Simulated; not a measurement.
**Field-gradient calculation of Ga**

Ga (P-1, 2 atoms in the cell), computed with DFT, PBE, all-electron PAW with datasets made for the crystal, scalar-relativistic, no spin polarisation.

The structure derives from an entry of the Crystallography Open Database. It belongs to a series of runs on one base structure; here: equal xy, yz and zx shear strains of +2 %, crystal datasets. Figures and captions count atoms from 1; the log counts them from 0 in places.

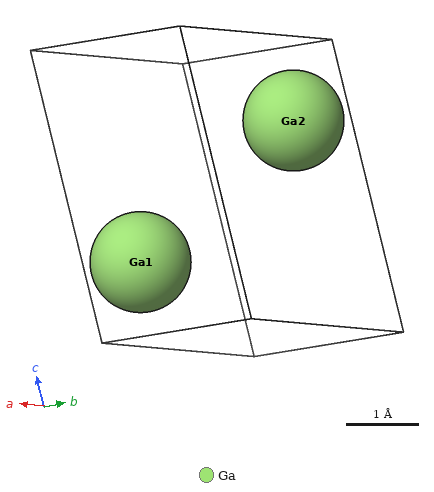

Figure 1. The structure (spheres-only view of the cell of the calculation, set on other vectors, seen at an oblique angle; atoms are numbered from 1 in the order of the input).

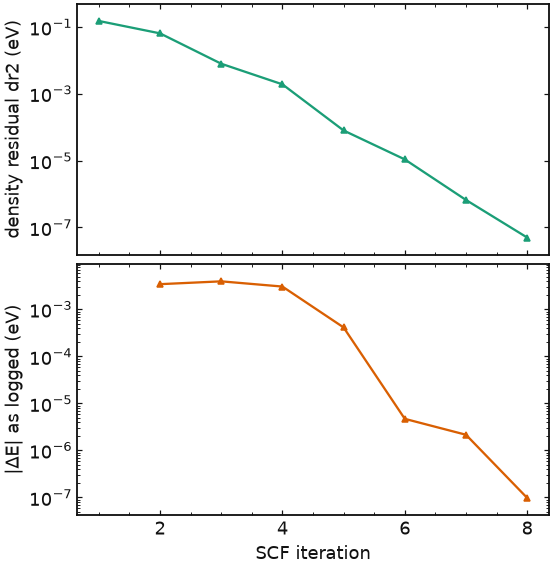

Figure 2. Convergence of the self-consistent field: density residual dr2 and size of the energy change against the SCF iteration. The residual falls at every step.

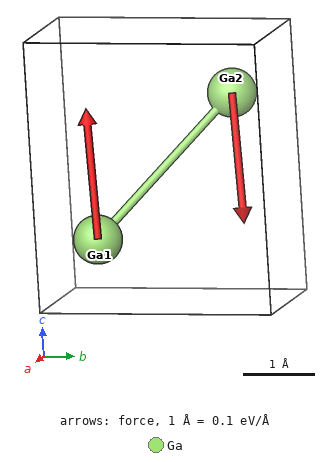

Figure 3. Forces on the atoms as red arrows (ball-and-stick view of the cell of the calculation, set on other vectors, seen slightly off an axis; atoms are numbered from 1 in the order of the input). The largest act on Ga1, Ga2 (0.19 eV/Å). The geometry is not a stationary point of this energy.

The input that produced these results follows, with the program's output.

The input:
```yaml
crystal:
  lattice:
    - [1.342735, -4.01267, -0.026435]
    - [1.423265, 4.04033, 0.054095]
    - [-0.0841507, 0.0321248, 3.3287555]
  atoms:
    - { symbol: Ga, position: [0.869, 0.131, 0.25] }
    - { symbol: Ga, position: [0.131, 0.869, 0.75] }
kpoints:
  mp_grid: { grid: [14, 14, 11] }
scf:
  occupations: { method: fermi_dirac, width: 0.03 }
hamiltonian:
  xc: pbe
  pseudopotentials: { kind: all_electron, datasets: crystal }
output:
  forces: true
  stress: true
  eigenvalues: true
  efg: { contact_densities: true }
```

Launch command:
```bash
dft run input.yaml --threads 1 --pin off --max-ram 3072MiB --backend cpu --events-out ev --progress --plain --runs-dir out
```

The program's output:
```
hamiltonian.pseudopotentials.datasets: crystal makes datasets for this crystal and solves the spheres of its atoms anew in each pass: cutoff 260.0 eV, the density's 1040.0 eV; recipe 1e98c2c9974e.33, for an error of 0.50 meV an atom under PBE, 1.0 meV for the cell; an energy difference from a run of another recipe may be off by several times the error for the cell, under r2SCAN by more, where some 0.1 meV an atom stays at smaller errors; Ga in spheres of 1.328 Å, 13 of its electrons in bands
Engine: dft, x86_64-unknown-linux-gnu
Pseudopotentials: kind: all_electron
Pseudopotential: Ga, paw, valence charge 13, recommended cutoff 260 eV (normal), crystal/all_electron/pbe/scalar/gaussian/Ga, Koelling and Harmon's equation, gaussian nucleus
Functional definition: PBE
  parameter kappa = 0.804
  parameter beta = 0.06672455060314922
  exchange = pbe_x(kappa = kappa, mu = beta*pi^2/3)
  correlation = pbe_c(beta = beta)
Crystal: 2 atoms, lattice volume = 37.075 Å³
Basis set: ecut = 260 eV, 369 PW (Γ), exchange–correlation on 48×48×36 points (8 copies of the dense FFT grid, shifted against one another)
Bands: 17, of which v1, the nominal top of the filled ones, is band 13 counted from 1 (12 counted from 0)
Symmetry: 2 space group operations
Space group: P-1 (ITA 2), of the structure as read, at distance tolerance 3.3e-5 Å
k-points: 1080 of 2156
Non-local potential: Ga, projectors of the file, l = 0: 1, l = 1: 1, l = 2: 2
PAW form: soft (Blöchl's): semilocal exchange-correlation on the pseudo side does not see the compensation charge
PAW one-centre angular grid: Ga, 590 points (default); XC on its mesh's 1905 points in the sphere
Initial density: superposition of atomic densities (neutral atoms: chi_scale 0, normalization atom)
Initial wavefunctions: pseudopotential atomic-orbital guess
Functional: x = pbe(κ = 0.804, μ = 0.2195149727645171), c = pbe(β = 0.06672455060314922)
iter 1 solved again at ethr=6.03e-4 eV; its pass at ethr=1.00e-1 eV (dr2=1.57e-1 eV) is discarded
SCF iter   1: F=—  HF=-105799.647636 eV  |F-HF|=—  |Δ(HF+E_count)|=         —  Δρ=2.03e-2  dr2=1.51e-1  ethr=6.03e-4  ⟨swp⟩=3.5  Hψ=94380  notcnv=0
preconditioner: auto → Kerker (q_TF=auto, 2.572 Å⁻¹)  [metal: Δε(μ)=0.006 eV  Ē_g=16.720 eV  σ=0.030 eV  W_gap=0.05  n_scr=12 (ndim 8)  ℏωp=31.1 eV  f_vac=0.000  D(μ)=0.85/eV (n_scr^D=4)]
SCF iter   2: F=—  HF=-105799.644193 eV  |F-HF|=—  |Δ(HF+E_count)|=   3.44e-3  Δρ=1.33e-2  dr2=6.43e-2  ethr=5.80e-4  ⟨swp⟩=2.0  Hψ=36725  notcnv=0  defer=3
SCF iter   3: F=—  HF=-105799.648140 eV  |F-HF|=—  |Δ(HF+E_count)|=   3.95e-3  Δρ=4.55e-3  dr2=7.94e-3  ethr=2.47e-4  ⟨swp⟩=2.1  Hψ=43612  notcnv=0  defer=66
SCF iter   4: F=—  HF=-105799.645078 eV  |F-HF|=—  |Δ(HF+E_count)|=   3.06e-3  Δρ=2.24e-3  dr2=1.92e-3  ethr=3.05e-5  ⟨swp⟩=3.1  Hψ=39537  notcnv=0  defer=17
iter 5 solved again at ethr=3.16e-7 eV; its pass at ethr=7.39e-6 eV (dr2=8.22e-5 eV) is discarded
SCF iter   5: F=—  HF=-105799.645491 eV  |F-HF|=—  |Δ(HF+E_count)|=   4.13e-4  Δρ=4.41e-4  dr2=7.99e-5  ethr=3.16e-7  ⟨swp⟩=2.0  Hψ=75913  notcnv=0  defer=6
SCF iter   6: F=—  HF=-105799.645496 eV  |F-HF|=—  |Δ(HF+E_count)|=   4.69e-6  Δρ=1.51e-4  dr2=1.09e-5  ethr=3.07e-7  ⟨swp⟩=2.0  Hψ=32642  notcnv=0  defer=6
SCF iter   7: F=—  HF=-105799.645493 eV  |F-HF|=—  |Δ(HF+E_count)|=   2.15e-6  Δρ=3.83e-5  dr2=6.67e-7  ethr=4.21e-8  ⟨swp⟩=3.0  Hψ=43374  notcnv=0  defer=4
SCF iter   8: F=-105799.645493 eV  HF=-105799.645494 eV  |F-HF|=3.15e-8  |Δ(HF+E_count)|=   9.75e-8  Δρ=9.68e-6  dr2=5.01e-8  ethr=2.57e-9  ⟨swp⟩=2.0  Hψ=32685  notcnv=0  defer=3
SCF 1 converged in 8 iterations: F = -105799.645495 eV  dr2 = 5.01e-8
  Residual-converged pass: ⟨swp⟩=3.5  Hψ=47168  notcnv=0  max |occ|·‖R‖ = 5.3e-6 eV (tolerance 5.3e-6 eV)  dr2=4.88e-8  dr2_onsite=5.39e-8  max |Δocc| = 2.9e-9
  greatest PAW one-centre occupation: 0.993 electrons in one spin orbital (limit 2), on the Ga atom at site 1 (counted from 0), in its partial waves of l = 2
SCF converged after 8 iterations
Free energy (F): -105799.645495 eV
Harris-Foulkes:  -105799.645495 eV  (|F-HF|=3.15e-8)
Internal energy: -105799.643043 eV  (E = F + TS)
E sigma→0 (E₀):  -105799.644269 eV
Entropy (-TS):   -0.002451 eV (-1.226 meV/atom)
Past the cutoff: the bands carry plane waves up to 1.75 times it, of which those up to 1.5 times it add -0.000226 eV an atom, each by itself; the spheres take 0.000350 eV an atom off the energy for waves past 1.75 times it
By the cutoff:   a pressure is off by up to 0.008 GPa (1.2 times the spheres' own share and the shells' term, over an atom's volume, and 0.004 GPa: a bound that held against runs at twice the plane waves)
Past the cutoffs: a stress includes 0.0013 GPa for waves and charges beyond them, in addition to the slope of what the spheres take
In the spheres:  the bands' charges fall short by 4.0e-6 e at most (sound up to 1e-3)
Fermi energy:    11.992572 eV
--- Per-component energies (eV) ---
  E_band       = -13.088312
  E_kinetic    = 116.540164
  E_local      = -1832.372370  (includes V_loc(G=0)·N_el)
  E_nonlocal   = -844.525904
  E_hartree    = 929.103108
  E_xc         = -70.503022
  E_vxc        = -89.275773  (∫ρ·V_xc dr)
  E_paw        = -109514.248934  (= ΣΔE_a)
  E_vpaw       = -7268.261908  (= ΣTr[D̂ρ^β])
  E_ewald      = -2630.234063
  E_smearing   = -0.002451  (= −TS)
  E_closure    = 8046.597976  (closes the sum)
  Σ components = -105799.645495   (vs F -105799.645495, Δ=0.00e0)
  The terms above E_closure are by the made datasets' own strengths, without shells solved beside the bands.
--- Forces (eV/Å), atoms counted from 1 ---
  atom   1  Ga     0.01071421     0.18623457    -0.01791068
  atom   2  Ga    -0.01071421    -0.18623457     0.01791068
  max |Σ_I F_I| component: 0.00e0 eV/Å
--- Stress (GPa, compression-positive) ---
        1.887122      -0.649091      -0.063049
       -0.649091       2.205454      -0.795490
       -0.063049      -0.795490       1.492989
  P = ⅓ Tr σ = 1.8619 GPa (18.619 kbar)
--- PAW observables at the nuclei: V_zz in 10²¹ V/m², potentials from the cell's mean, atoms counted from 1 ---
  atom   1  Ga V_zz =    +2.764028   η = 0.4909   by run symmetry: allowed
            electrostatic potential = -4133.223893 V   contact ρ = 187509.168892 e/Å³
  atom   2  Ga V_zz =    +2.764028   η = 0.4909   by run symmetry: allowed
            electrostatic potential = -4133.223893 V   contact ρ = 187509.168892 e/Å³
--- Band table (eV; the first three rows and the last of 1080) ---
  k-point 0: bands = ["-3.1422", "-3.1321", "-3.0958", "-3.0734", "-2.7989", "-2.7951", "-2.7691", "-2.7638", "-2.7510", "-2.6138", "0.7629", "9.8996", "10.3791", "13.6349", "17.4261", "21.6510"]
  k-point 1: bands = ["-3.1494", "-3.1178", "-3.0954", "-3.0602", "-2.8181", "-2.8132", "-2.7541", "-2.7505", "-2.7470", "-2.6273", "0.8765", "10.0077", "10.2291", "12.8671", "18.6695", "20.9973"]
  k-point 2: bands = ["-3.1569", "-3.0954", "-3.0833", "-3.0281", "-2.8466", "-2.8393", "-2.7619", "-2.7286", "-2.7228", "-2.6641", "1.2183", "9.3195", "10.4452", "12.2154", "19.2289", "19.9271"]
  k-point 1079: bands = ["-3.1059", "-3.0810", "-3.0187", "-3.0033", "-2.8206", "-2.8140", "-2.7895", "-2.7790", "-2.7715", "-2.7544", "5.5832", "6.0258", "7.6689", "8.0182", "22.3661", "23.4204"]
```

Results in brief:

- outcome: converged
- space group (tolerance 0.01 Å): P-1 (2)
- electrons in bands (core shells apart): 26
- free energy: −105799.6455 eV
- Fermi energy: 11.993 eV
- pressure: 1.86 GPa
- field gradient V_zz (10²¹ V/m²): Ga 2.76, Ga 2.76
- largest force (length of the vector): 0.187 eV/Å
- hardware: 1 thread of Intel Xeon (Granite Rapids), 64 GiB of memory available, shared host
- wall time: 67 s
- peak memory: 1.6 GiB
